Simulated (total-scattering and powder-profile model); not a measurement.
# How small crystallites broaden the lines of Sb₂Se₃

Antimonselite (Sb₂Se₃) in the orthorhombic space group Pnma, with a = 11.770 Å, b = 3.962 Å and c = 11.620 Å. The lines were simulated for X-rays of 0.3542 Å with everything equal but the crystallites: large ones, ones of 50 nm and 20 nm, and ones with a microstrain of 0.4 %. The left panel shows the shape that the simulation gives one line, without its neighbours; the right one shows the widths of all lines.

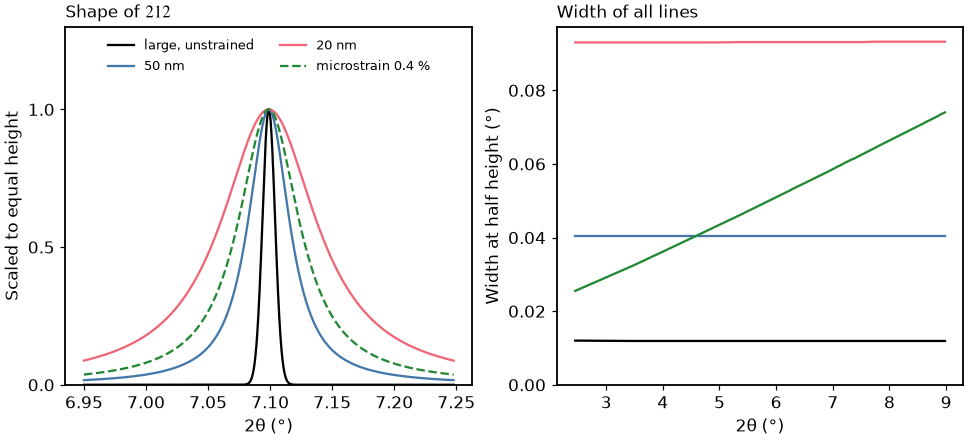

(212) at 7.1° is 0.012° wide for large, unstrained crystallites, which is the instrument's share, and 0.093° for crystallites of 20 nm. Scherrer's formula D = 0.9λ/(β cos θ), with the difference of 0.081° as β, gives 23 nm against the 20 nm put in; the two widths don't simply add, since the instrument's part is Gaussian and that of the size Lorentzian. Microstrain, a spread of the lattice constants, broadens lines by 4ε tan θ and so acts most at high angles (0.025° to 0.074° wide over this range at 0.4 %), while the size broadens them by 1/cos θ, nearly evenly at low angles. That difference tells the two apart.
